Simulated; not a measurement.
**CH₆BFN₂: one molecule under many settings**

How do the results and run time of CH₆BFN₂ respond when the settings are drawn wide?

Program: an electronic-structure code, Gaussian basis. Level of theory: the settings change from run to run. These are calculated values, not measurements.

## 1. The relaxed structure

An earlier PBE0-D4 in a triple-zeta def2 set relaxation fixed the geometry.

11 atoms, charge 0, spin multiplicity 1.

Atoms are counted from 1 here; the program's logs count them from 0.

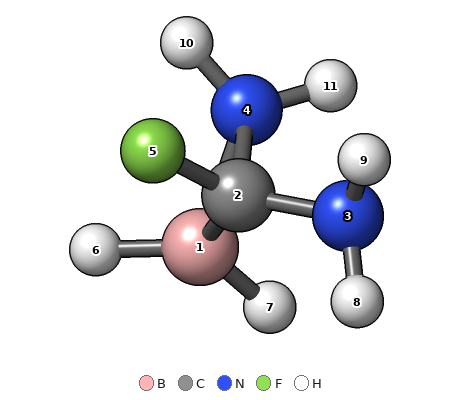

The structure; boron pink, carbon grey, nitrogen blue, fluorine green, hydrogen white; atoms are numbered from 1 in the order of the file.

## 2. BHLYP/cc-pVDZ

Options: D3(BJ) with three-body dispersion.

The input, in.yaml:

```yaml
crystal:
  periodic: [false, false, false]
  atoms:
    - {symbol: B, position_ang: [-0.848102, 0.871941, -0.416063]}
    - {symbol: C, position_ang: [0.283262, 0.147172, 0.367651]}
    - {symbol: N, position_ang: [0.100563, -0.959067, 1.194822]}
    - {symbol: N, position_ang: [0.199872, -0.190766, -1.088344]}
    - {symbol: F, position_ang: [1.497220, 0.781342, 0.568798]}
    - {symbol: H, position_ang: [-0.634347, 1.987366, -0.787443]}
    - {symbol: H, position_ang: [-1.961678, 0.443855, -0.339274]}
    - {symbol: H, position_ang: [-0.423401, -0.730507, 2.025527]}
    - {symbol: H, position_ang: [0.968186, -1.422608, 1.436341]}
    - {symbol: H, position_ang: [0.956877, 0.157168, -1.658495]}
    - {symbol: H, position_ang: [-0.073152, -1.142895, -1.282720]}
basis:
  gaussian: {orbitals: cc-pVDZ}
hamiltonian: {xc: {name: BHLYP}, dispersion: d3bjatm}
output: {forces: true}
```

Command:

```bash
> dft run in.yaml --threads 4 --pin off --events-out ev --progress --plain --max-ram 10444MiB
```

Log:

```text
Functional definition: BHLYP
  name "BHLYP"
  cite "Becke, J. Chem. Phys. 98, 1372 (1993) doi:10.1063/1.464304"
  cite "Becke, Phys. Rev. A 38, 3098 (1988) doi:10.1103/PhysRevA.38.3098"
  cite "Lee, Yang & Parr, Phys. Rev. B 37, 785 (1988) doi:10.1103/PhysRevB.37.785"
  parameter a = 0.5
  exchange = (1 - a)*b88_x + a*exact_x
  correlation = lyp_c
917 factors; integrals over basis functions are off by at most 1.3e-3 eV
mean field evaluation 1: about -7499.2401 eV, gradient 4.6e1 eV
mean field evaluation 2: about -7500.7056 eV, gradient 3.9e1 eV
mean field evaluation 4: about -7503.5711 eV, gradient 1.6e0 eV
mean field evaluation 8: about -7504.1669 eV, gradient 3.8e-1 eV
mean field evaluation 16: about -7504.1673 eV, gradient 6.7e-5 eV
mean field -7504.16729756 eV, -275.7730616782 hartree, gradient 7.0e-5 eV, S^2 0.000000; 0 other end points of the search recorded, 0 dependent functions left out
the calculation of the forces begins
reference -7504.16745817 eV, -275.7730675805 hartree; 20, 20 occupied and 80, 80 virtual orbitals, 917 factors
Total energy: -7504.41372987 eV, -275.7821178985 hartree
Atom 0 at    -0.848102     0.871941    -0.416063 Å, force     0.004856     0.068520     0.141788 eV/Å
Atom 1 at     0.283262     0.147172     0.367651 Å, force     0.151687     0.106184     0.026691 eV/Å
Atom 2 at     0.100563    -0.959067     1.194822 Å, force    -0.070683    -0.086450    -0.120334 eV/Å
Atom 3 at     0.199872    -0.190766    -1.088344 Å, force     0.079790    -0.089120    -0.018298 eV/Å
Atom 4 at     1.497220     0.781342     0.568798 Å, force    -0.220419    -0.134184    -0.078034 eV/Å
Atom 5 at    -0.634347     1.987366    -0.787443 Å, force    -0.009147     0.025645    -0.022188 eV/Å
Atom 6 at    -1.961678     0.443855    -0.339274 Å, force    -0.023902    -0.015403    -0.005558 eV/Å
Atom 7 at    -0.423401    -0.730507     2.025527 Å, force     0.092697     0.011571    -0.004176 eV/Å
Atom 8 at     0.968186    -1.422608     1.436341 Å, force    -0.043390     0.112459     0.020645 eV/Å
Atom 9 at     0.956877     0.157168    -1.658495 Å, force    -0.012444    -0.049023     0.054372 eV/Å
Atom 10 at    -0.073152    -1.142895    -1.282720 Å, force     0.050956     0.049800     0.005094 eV/Å
Dipole moment:     0.301059    -0.594810    -0.094596 e Å
```

Run time: 1.5 s. Hardware: 4 threads of Intel Xeon Platinum 8259CL at 2.50GHz, shared host.

Largest force 0.270 eV/Å, dipole 3.23 D.

## 3. wB97M-V/6-31++G**

Options: charge +1, multiplicity 2, atoms shaken by 0.08 Å, high accuracy.

The input, in.yaml:

```yaml
crystal:
  periodic: [false, false, false]
  atoms:
    - {symbol: B, position_ang: [-0.746938, 0.909142, -0.495444]}
    - {symbol: C, position_ang: [0.252890, 0.151732, 0.508167]}
    - {symbol: N, position_ang: [-0.053153, -1.003229, 1.167570]}
    - {symbol: N, position_ang: [0.091852, -0.109407, -1.082741]}
    - {symbol: F, position_ang: [1.541547, 0.861261, 0.683332]}
    - {symbol: H, position_ang: [-0.466217, 1.985493, -0.950917]}
    - {symbol: H, position_ang: [-1.862046, 0.500210, -0.254797]}
    - {symbol: H, position_ang: [-0.398394, -0.851847, 2.112721]}
    - {symbol: H, position_ang: [0.805304, -1.322983, 1.517799]}
    - {symbol: H, position_ang: [0.925005, 0.259883, -1.653179]}
    - {symbol: H, position_ang: [-0.056977, -1.223870, -1.228125]}
basis:
  gaussian: {orbitals: "6-31++G**"}
total_charge: 1
magnetization: {spin_polarized: true, initial_magnetization: 1}
hamiltonian: {xc: {name: wB97M-V}}
accuracy: high
```

Same command.

Log:

```text
Functional definition: wB97M-V
  name "wB97M-V"
  cite "Mardirossian & Head-Gordon, J. Chem. Phys. 144, 214110 (2016) doi:10.1063/1.4952647"
  cite "Becke, J. Chem. Phys. 107, 8554 (1997) doi:10.1063/1.475007"
  cite "Vydrov & Van Voorhis, J. Chem. Phys. 133, 244103 (2010) doi:10.1063/1.3521275"
  # Of w^i u^j: cxij and so on, Table III.
  parameter omega = 0.3/bohr
  parameter cx = 0.15
  parameter cx01 = 1.007
  parameter cx10 = 0.259
  parameter css00 = 0.443
  parameter css04 = -1.437
  parameter css10 = -4.535
  parameter css20 = -3.390
  parameter css43 = 4.278
  parameter cos00 = 1.000
  parameter cos10 = 1.358
  parameter cos20 = 2.924
  parameter cos21 = -8.812
  parameter cos60 = -1.390
  parameter cos61 = 9.142
  parameter b = 6.0
  parameter c = 0.01
  gx(w, u) = 1 - cx + cx01*u + cx10*w
  gss(w, u) = css00 + css04*u^4 + css10*w + css20*w^2 + css43*w^4*u^3
  gos(w, u) = cos00 + cos10*w + (cos20 + cos21*u)*w^2 + (cos60 + cos61*u)*w^6
  exchange = spin_sum(e_x_unif_sr(omega)*gx(b97_w, b97_u_x)) + cx*exact_x_sr(omega) + exact_x_lr(omega)
  correlation = spin_sum(e_c_pw_mod_same_spin*gss(b97_w, b97_u_same))
      + integral(e_c_pw_mod_opposite_spin*gos(b97_w_opposite, b97_u_opposite)) + vv10(b, c)
2916 factors; integrals over basis functions are off by at most 3.7e-9 eV
497 factors; integrals over basis functions are off by at most 2.5e-9 eV
mean field evaluation 1: about -7484.6235 eV, gradient 5.1e1 eV
mean field evaluation 2: about -7487.0561 eV, gradient 4.7e1 eV
mean field evaluation 4: about -7494.4757 eV, gradient 2.4e0 eV
mean field evaluation 8: about -7494.6162 eV, gradient 2.7e-1 eV
mean field evaluation 16: about -7494.6236 eV, gradient 6.2e-3 eV
mean field evaluation 32: about -7494.6236 eV, gradient 2.9e-6 eV
mean field -7494.62358740 eV, -275.4223367987 hartree, gradient 9.2e-8 eV, S^2 0.753046; 0 other end points of the search recorded, 0 dependent functions left out
reference -7494.62359949 eV, -275.4223372428 hartree; 20, 19 occupied and 111, 112 virtual orbitals, 2916 factors
Total energy: -7494.62359949 eV, -275.4223372428 hartree
```

It took 44 s on 4 threads of Intel Xeon Platinum 8259CL at 2.50GHz, shared host; peak memory 1.6 GiB.

⟨S²⟩ 0.753.

## 4. BLYP/def2-TZVPD

Set apart from the defaults: atoms shaken by 0.08 Å, a grid of angular degree 11, D4 dispersion.

The input, in.yaml:

```yaml
crystal:
  periodic: [false, false, false]
  atoms:
    - {symbol: B, position_ang: [-0.814743, 1.019799, -0.560519]}
    - {symbol: C, position_ang: [0.295381, 0.228203, 0.495719]}
    - {symbol: N, position_ang: [0.150349, -1.012396, 1.179363]}
    - {symbol: N, position_ang: [0.202131, -0.161399, -1.047097]}
    - {symbol: F, position_ang: [1.352151, 0.722925, 0.566579]}
    - {symbol: H, position_ang: [-0.683488, 2.044306, -0.755578]}
    - {symbol: H, position_ang: [-2.014976, 0.364484, -0.472163]}
    - {symbol: H, position_ang: [-0.462354, -0.863587, 2.133662]}
    - {symbol: H, position_ang: [1.073863, -1.456690, 1.471795]}
    - {symbol: H, position_ang: [0.868946, 0.147662, -1.648946]}
    - {symbol: H, position_ang: [-0.265582, -1.118264, -1.335966]}
basis:
  gaussian: {orbitals: def2-TZVPD, final_grid: {core_spheres: 5, valence_spheres: 4, degree: 11}}
hamiltonian: {xc: {name: BLYP}, dispersion: d4}
output: {forces: true}
```

Launched as before.

Log:

```text
Functional definition: BLYP
  name "BLYP"
  cite "Becke, Phys. Rev. A 38, 3098 (1988) doi:10.1103/PhysRevA.38.3098"
  cite "Lee, Yang & Parr, Phys. Rev. B 37, 785 (1988) doi:10.1103/PhysRevB.37.785"
  parameter beta = 0.0042
  parameter a = 0.04918
  parameter b = 0.132
  parameter c = 0.2533
  parameter d = 0.349
  exchange = b88_x(beta = beta)
  correlation = lyp_c(a = a, b = b, c = c, d = d)
1200 factors; their error is unknown
mean field evaluation 1: about -7490.3743 eV, gradient 8.8e1 eV
mean field evaluation 2: about -7428.3635 eV, gradient 1.7e2 eV
mean field evaluation 4: about -7505.3517 eV, gradient 1.7e1 eV
mean field evaluation 8: about -7505.8258 eV, gradient 1.1e-1 eV
mean field evaluation 16: about -7505.8278 eV, gradient 1.0e-2 eV
mean field -7505.82776889 eV, -275.8340828740 hartree, gradient 5.1e-5 eV, S^2 0.000000; 0 other end points of the search recorded, 0 dependent functions left out
the calculation of the forces begins
reference -7505.82822218 eV, -275.8340995319 hartree; 20, 20 occupied and 222, 222 virtual orbitals, 1200 factors
Total energy: -7506.25374884 eV, -275.8497373483 hartree
Atom 0 at    -0.814743     1.019799    -0.560519 Å, force    -2.465912    -7.831827     3.104918 eV/Å
Atom 1 at     0.295381     0.228203     0.495719 Å, force   -11.124161    -4.756249    -3.085527 eV/Å
Atom 2 at     0.150349    -1.012396     1.179363 Å, force    -1.698508    -0.382348     4.173601 eV/Å
Atom 3 at     0.202131    -0.161399    -1.047097 Å, force    -4.525858    -2.698081    -0.151108 eV/Å
Atom 4 at     1.352151     0.722925     0.566579 Å, force    12.314848     6.022125     2.214284 eV/Å
Atom 5 at    -0.683488     2.044306    -0.755578 Å, force     0.794690     4.491878    -1.226807 eV/Å
Atom 6 at    -2.014976     0.364484    -0.472163 Å, force     1.773960     1.594247    -0.235858 eV/Å
Atom 7 at    -0.462354    -0.863587     2.133662 Å, force     1.818628    -0.502940    -2.785504 eV/Å
Atom 8 at     1.073863    -1.456690     1.471795 Å, force    -1.063150     0.805802    -0.496636 eV/Å
Atom 9 at     0.868946     0.147662    -1.648946 Å, force     2.845556     0.895096    -2.318150 eV/Å
Atom 10 at    -0.265582    -1.118264    -1.335966 Å, force     1.329907     2.362296     0.806787 eV/Å
Dipole moment:     0.480941    -0.360419    -0.039458 e Å
```

Run time: 1.6 s. Hardware: 4 threads of Intel Xeon Platinum 8259CL at 2.50GHz, shared host; peak memory 0.29 GiB.

Largest force 13.886 eV/Å, dipole 2.89 D.

## 5. CAM-B3LYP/STO-3G

The input, in.yaml:

```yaml
crystal:
  periodic: [false, false, false]
  atoms:
    - {symbol: B, position_ang: [-0.848102, 0.871941, -0.416063]}
    - {symbol: C, position_ang: [0.283262, 0.147172, 0.367651]}
    - {symbol: N, position_ang: [0.100563, -0.959067, 1.194822]}
    - {symbol: N, position_ang: [0.199872, -0.190766, -1.088344]}
    - {symbol: F, position_ang: [1.497220, 0.781342, 0.568798]}
    - {symbol: H, position_ang: [-0.634347, 1.987366, -0.787443]}
    - {symbol: H, position_ang: [-1.961678, 0.443855, -0.339274]}
    - {symbol: H, position_ang: [-0.423401, -0.730507, 2.025527]}
    - {symbol: H, position_ang: [0.968186, -1.422608, 1.436341]}
    - {symbol: H, position_ang: [0.956877, 0.157168, -1.658495]}
    - {symbol: H, position_ang: [-0.073152, -1.142895, -1.282720]}
basis:
  gaussian: {orbitals: STO-3G}
hamiltonian: {xc: {name: CAM-B3LYP}}
output: {forces: true}
```

Same command.

Log:

```text
Functional definition: CAM-B3LYP
  name "CAM-B3LYP"
  cite "Yanai, Tew & Handy, Chem. Phys. Lett. 393, 51 (2004) doi:10.1016/j.cplett.2004.06.011"
  cite "Iikura, Tsuneda, Yanai & Hirao, J. Chem. Phys. 115, 3540 (2001) doi:10.1063/1.1383587"
  cite "Becke, Phys. Rev. A 38, 3098 (1988) doi:10.1103/PhysRevA.38.3098"
  cite "Lee, Yang & Parr, Phys. Rev. B 37, 785 (1988) doi:10.1103/PhysRevB.37.785"
  cite "Vosko, Wilk & Nusair, Can. J. Phys. 58, 1200 (1980) doi:10.1139/p80-159"
  parameter alpha = 0.19
  parameter beta = 0.46
  parameter omega = 0.33/bohr
  parameter ac = 0.81
  # Exact exchange under (alpha + beta erf(omega r))/r, Becke's under what is left of 1/r.
  exchange = (1 - alpha - beta)*b88_x + beta*b88_x_sr(omega) + alpha*exact_x + beta*exact_x_lr(omega)
  correlation = (1 - ac)*vwn5_c + ac*lyp_c
437 factors; integrals over basis functions are off by at most 7.3e-5 eV
173 factors; integrals over basis functions are off by at most 2.4e-6 eV
mean field evaluation 1: about -7401.5282 eV, gradient 2.2e1 eV
mean field evaluation 2: about -7402.5597 eV, gradient 1.6e1 eV
mean field evaluation 4: about -7403.2099 eV, gradient 4.6e-1 eV
mean field evaluation 8: about -7403.1650 eV, gradient 2.2e-2 eV
mean field -7403.16498835 eV, -272.0612952763 hartree, gradient 1.3e-5 eV, S^2 0.000000; 0 other end points of the search recorded, 0 dependent functions left out
the calculation of the forces begins
reference -7403.16507945 eV, -272.0612986242 hartree; 20, 20 occupied and 11, 11 virtual orbitals, 437 factors
Total energy: -7403.16507945 eV, -272.0612986242 hartree
Atom 0 at    -0.848102     0.871941    -0.416063 Å, force    -0.930213     0.265574    -0.804982 eV/Å
Atom 1 at     0.283262     0.147172     0.367651 Å, force     0.696470     2.498880     0.933714 eV/Å
Atom 2 at     0.100563    -0.959067     1.194822 Å, force    -1.051628    -1.968677    -0.216363 eV/Å
Atom 3 at     0.199872    -0.190766    -1.088344 Å, force    -1.640087     0.838929    -0.626784 eV/Å
Atom 4 at     1.497220     0.781342     0.568798 Å, force     0.885347     0.438288     0.228705 eV/Å
Atom 5 at    -0.634347     1.987366    -0.787443 Å, force    -0.222819    -0.850927     0.309697 eV/Å
Atom 6 at    -1.961678     0.443855    -0.339274 Å, force     0.871449     0.394468    -0.089025 eV/Å
Atom 7 at    -0.423401    -0.730507     2.025527 Å, force    -0.883792     0.247516     1.344018 eV/Å
Atom 8 at     0.968186    -1.422608     1.436341 Å, force     1.365352    -0.676822     0.518733 eV/Å
Atom 9 at     0.956877     0.157168    -1.658495 Å, force     1.379085     0.488897    -1.097347 eV/Å
Atom 10 at    -0.073152    -1.142895    -1.282720 Å, force    -0.469163    -1.676124    -0.500365 eV/Å
Dipole moment:     0.488415    -0.511264    -0.079520 e Å
```

Wall time 0.7 s (4 threads of Intel Xeon Platinum 8259CL at 2.50GHz, shared host).

Largest force 2.757 eV/Å, dipole 3.42 D.

## 6. rPW86-PBE/def2-TZVP

Set apart from the defaults: unrestricted orbitals, atoms shaken by 0.08 Å.

The input, in.yaml:

```yaml
crystal:
  periodic: [false, false, false]
  atoms:
    - {symbol: B, position_ang: [-0.804504, 0.945888, -0.459783]}
    - {symbol: C, position_ang: [0.328970, 0.225635, 0.402562]}
    - {symbol: N, position_ang: [0.110129, -1.010159, 1.015071]}
    - {symbol: N, position_ang: [0.142639, -0.200709, -1.088509]}
    - {symbol: F, position_ang: [1.665881, 0.687304, 0.491167]}
    - {symbol: H, position_ang: [-0.638277, 2.099941, -0.655599]}
    - {symbol: H, position_ang: [-1.990639, 0.299350, -0.359572]}
    - {symbol: H, position_ang: [-0.393470, -0.717872, 2.079069]}
    - {symbol: H, position_ang: [1.072009, -1.271573, 1.417803]}
    - {symbol: H, position_ang: [0.873686, 0.250405, -1.588763]}
    - {symbol: H, position_ang: [-0.080208, -1.166762, -1.257840]}
basis:
  gaussian: {orbitals: def2-TZVP}
magnetization: {spin_polarized: true, initial_magnetization: 0}
hamiltonian: {xc: {name: rPW86-PBE}}
```

The command is unchanged.

Log:

```text
Functional definition: rPW86-PBE
  name "rPW86-PBE"
  cite "Murray, Lee & Langreth, J. Chem. Theory Comput. 5, 2754 (2009) doi:10.1021/ct900365q"
  cite "Perdew, Burke & Ernzerhof, Phys. Rev. Lett. 77, 3865 (1996) doi:10.1103/PhysRevLett.77.3865"
  parent pbe
  exchange = rpw86_x
  correlation = pbe_c
1079 factors; their error is unknown
mean field evaluation 1: about -7509.8199 eV, gradient 6.0e1 eV
mean field evaluation 2: about -7466.2479 eV, gradient 1.1e2 eV
mean field evaluation 4: about -7523.8291 eV, gradient 1.1e1 eV
mean field evaluation 8: about -7524.2159 eV, gradient 2.4e-1 eV
mean field evaluation 16: about -7524.1854 eV, gradient 7.3e-3 eV
mean field -7524.18536041 eV, -276.5087119191 hartree, gradient 4.7e-5 eV, S^2 0.000000; 0 other end points of the search recorded, 0 dependent functions left out
reference -7524.18547070 eV, -276.5087159722 hartree; 20, 20 occupied and 171, 171 virtual orbitals, 1079 factors
Total energy: -7524.18547070 eV, -276.5087159722 hartree
```

Wall time 5.5 s (4 threads of Intel Xeon Platinum 8259CL at 2.50GHz, shared host); peak memory 0.37 GiB.

⟨S²⟩ 0.000.

## 7. RPA/def2-TZVP

The input, in.yaml:

```yaml
crystal:
  periodic: [false, false, false]
  atoms:
    - {symbol: B, position_ang: [-0.848102, 0.871941, -0.416063]}
    - {symbol: C, position_ang: [0.283262, 0.147172, 0.367651]}
    - {symbol: N, position_ang: [0.100563, -0.959067, 1.194822]}
    - {symbol: N, position_ang: [0.199872, -0.190766, -1.088344]}
    - {symbol: F, position_ang: [1.497220, 0.781342, 0.568798]}
    - {symbol: H, position_ang: [-0.634347, 1.987366, -0.787443]}
    - {symbol: H, position_ang: [-1.961678, 0.443855, -0.339274]}
    - {symbol: H, position_ang: [-0.423401, -0.730507, 2.025527]}
    - {symbol: H, position_ang: [0.968186, -1.422608, 1.436341]}
    - {symbol: H, position_ang: [0.956877, 0.157168, -1.658495]}
    - {symbol: H, position_ang: [-0.073152, -1.142895, -1.282720]}
basis:
  gaussian: {orbitals: def2-TZVP}
hamiltonian: {xc: {name: PBE}}
correlation: {method: rpa}
```

Same command.

Log:

```text
Functional definition: PBE
  name "PBE"
  cite "Perdew, Burke & Ernzerhof, Phys. Rev. Lett. 77, 3865 (1996) doi:10.1103/PhysRevLett.77.3865"
  parent pbe
  parameter kappa = 0.804
  parameter beta = 0.06672455060314922
  exchange = pbe_x(kappa = kappa, mu = beta*pi^2/3)
  correlation = pbe_c(beta = beta)
1308 factors; integrals over basis functions are off by at most 9.8e-4 eV
mean field evaluation 1: about -7488.9878 eV, gradient 8.1e1 eV
mean field evaluation 2: about -7488.9778 eV, gradient 8.1e1 eV
mean field evaluation 4: about -7501.4291 eV, gradient 1.9e1 eV
mean field evaluation 8: about -7502.0938 eV, gradient 7.5e-1 eV
mean field evaluation 16: about -7502.0941 eV, gradient 3.2e-4 eV
mean field -7502.09409478 eV, -275.6968728811 hartree, gradient 3.1e-6 eV, S^2 0.000000; 0 other end points of the search recorded, 0 dependent functions left out
5 core orbitals not correlated: weight in the atoms' cores, before any rotation towards them, 1.000 or more for the frozen orbitals, at most 0.000 for the correlated occupied ones
reference -7467.46248123 eV, -274.4241845573 hartree; 15, 15 occupied and 171, 171 virtual orbitals, 1308 factors
Total energy: -7507.88592022 eV, -275.9097185404 hartree
```

It took 3.2 s on 4 threads of Intel Xeon Platinum 8259CL at 2.50GHz, shared host; peak memory 0.43 GiB.

## 8. rPW86-PBE/cc-pVTZ-DK

Options: D3(BJ) with three-body dispersion.

Changes to in.yaml since step 7:

```diff
@@ -15,4 +15,4 @@
 basis:
-  gaussian: {orbitals: def2-TZVP}
-hamiltonian: {xc: {name: PBE}}
-correlation: {method: rpa}
+  gaussian: {orbitals: cc-pVTZ-DK}
+hamiltonian: {xc: {name: rPW86-PBE}, dispersion: d3bjatm}
+output: {forces: true}
```

The command is unchanged.

Log:

```text
Functional definition: rPW86-PBE
  name "rPW86-PBE"
  cite "Murray, Lee & Langreth, J. Chem. Theory Comput. 5, 2754 (2009) doi:10.1021/ct900365q"
  cite "Perdew, Burke & Ernzerhof, Phys. Rev. Lett. 77, 3865 (1996) doi:10.1103/PhysRevLett.77.3865"
  parent pbe
  exchange = rpw86_x
  correlation = pbe_c
1240 factors; their error is unknown
mean field evaluation 1: about -7516.7410 eV, gradient 8.3e1 eV
mean field evaluation 2: about -7491.4643 eV, gradient 1.3e2 eV
mean field evaluation 4: about -7529.8935 eV, gradient 1.2e1 eV
mean field evaluation 8: about -7530.1037 eV, gradient 1.7e-1 eV
mean field evaluation 16: about -7530.0662 eV, gradient 8.5e-3 eV
mean field -7530.06620978 eV, -276.7248291472 hartree, gradient 5.1e-6 eV, S^2 0.000000; 0 other end points of the search recorded, 0 dependent functions left out
the calculation of the forces begins
reference -7530.06631539 eV, -276.7248330284 hartree; 20, 20 occupied and 214, 214 virtual orbitals, 1240 factors
Total energy: -7530.26060092 eV, -276.7319728899 hartree
Relativity: scalar
Atom 0 at    -0.848102     0.871941    -0.416063 Å, force    -0.337871     0.266935     0.024832 eV/Å
Atom 1 at     0.283262     0.147172     0.367651 Å, force    -0.644153    -0.042594     0.239822 eV/Å
Atom 2 at     0.100563    -0.959067     1.194822 Å, force    -0.243309    -0.384461     0.064803 eV/Å
Atom 3 at     0.199872    -0.190766    -1.088344 Å, force    -0.024791    -0.158181    -0.575086 eV/Å
Atom 4 at     1.497220     0.781342     0.568798 Å, force     1.020761     0.576675     0.173792 eV/Å
Atom 5 at    -0.634347     1.987366    -0.787443 Å, force    -0.028548    -0.025392     0.005509 eV/Å
Atom 6 at    -1.961678     0.443855    -0.339274 Å, force     0.012827     0.032583    -0.013908 eV/Å
Atom 7 at    -0.423401    -0.730507     2.025527 Å, force    -0.112786     0.028925     0.216647 eV/Å
Atom 8 at     0.968186    -1.422608     1.436341 Å, force     0.219404    -0.118585     0.092311 eV/Å
Atom 9 at     0.956877     0.157168    -1.658495 Å, force     0.183872     0.052017    -0.153470 eV/Å
Atom 10 at    -0.073152    -1.142895    -1.282720 Å, force    -0.045407    -0.227920    -0.075252 eV/Å
Dipole moment:     0.312013    -0.574158    -0.093522 e Å
```

Run time: 4.6 s. Hardware: 4 threads of Intel Xeon Platinum 8259CL at 2.50GHz, shared host; peak memory 0.34 GiB.

Largest force 1.185 eV/Å, dipole 3.17 D.

[end of part 1 of 2]
